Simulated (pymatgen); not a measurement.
# What a change of the lattice constants does to the lines of Al₆Ru

Al₆Ru (space group Cmcm, No. 63), a = 7.460 Å, b = 6.520 Å and c = 8.913 Å (computed by DFT). Kinematic patterns for Cu Kα radiation (1.5418 Å), computed for this cell and for copies with all axes scaled by −1.0 % and +0.5 %.

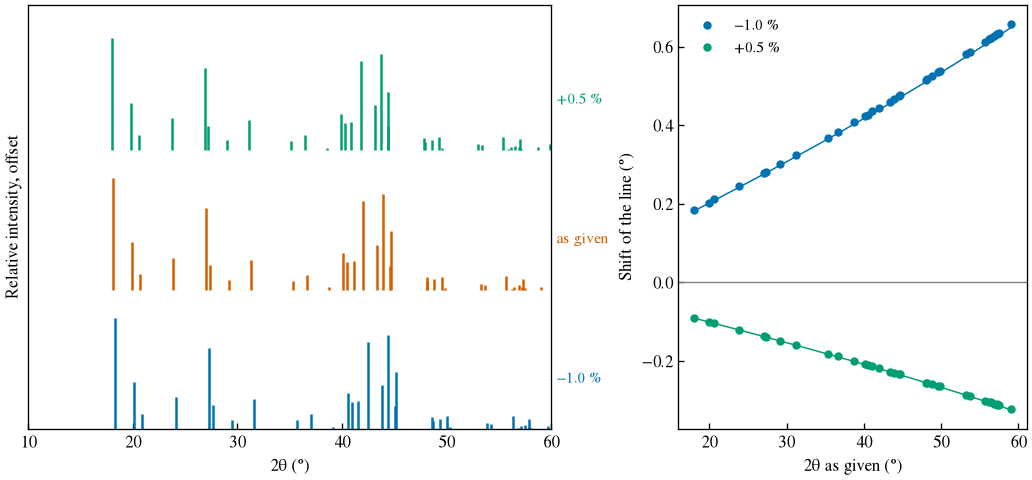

When every axis shrinks by 1.0 %, (110) at 18.07° moves by 0.18° and (025) at 59.06° by 0.66°. Differentiating Bragg's law gives Δ(2θ) = −2 tan θ · Δd/d (the curves on the right), so the same strain shifts lines at high angles most. That's why lattice constants are best taken from them. The run says nothing on whether this crystal structure is the stable one.

Measured cost of the runs behind these results (pymatgen, X-ray powder pattern, Al6Ru): 3 runs, 1.2 s each, on 1 thread of Arm Neoverse V2, shared host.
